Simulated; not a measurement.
```cif
data_structure
_symmetry_space_group_name_H-M 'P 1'
_symmetry_Int_Tables_number 1
_cell_length_a 3.3082
_cell_length_b 4.6832
_cell_length_c 4.1624
_cell_angle_alpha 90.000
_cell_angle_beta 90.000
_cell_angle_gamma 90.000
_cell_volume 64.49
loop_
_atom_site_label
_atom_site_type_symbol
_atom_site_fract_x
_atom_site_fract_y
_atom_site_fract_z
_atom_site_occupancy
Ta1 Ta 0.00000 0.50000 0.50000 1
Ta2 Ta 0.50000 0.00000 0.50000 1
Ru1 Ru 0.00000 0.00000 0.00000 1
Ru2 Ru 0.50000 0.50000 0.00000 1
```

Space group Cmmm; a structure from a database of computed crystals, not necessarily the ambient phase.

All numbers below come from Kohn-Sham DFT of a periodic cell, PBE, built-in PAW.

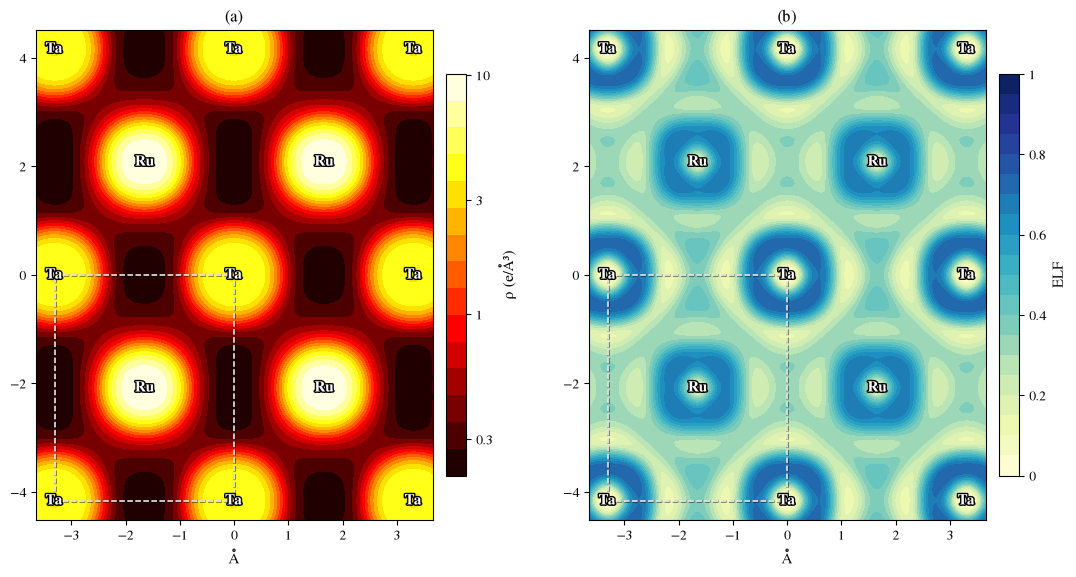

TaRu. (a) valence charge density (pseudo); (b) ELF on the (010) plane of the conventional cell.

Question: What do the fields say about this system?

Answer: The plane passes through Ta and Ru nuclei.
Ta–Ru (2.66 Å): ρ is about 0.42 e/Å³ halfway; the ELF is about 0.30 at the midpoint.
Between the atoms the lowest density in this plane is 0.21 e/Å³.
The features right at Ta and Ru lie inside the PAW spheres, where the map follows smoothed inner orbitals and isn't to be read closely.

Timing: the PBE single point behind this (2 atoms in its input) took 3 s of wall time on 2 threads of Arm Neoverse V1, with a peak memory of 0.35 GiB. The command was `dft run input.yaml --threads 2 --pin off --max-ram 5632MiB --backend cpu --events-out ev --progress --plain --runs-dir out`. The host was shared, and the program was a development build.
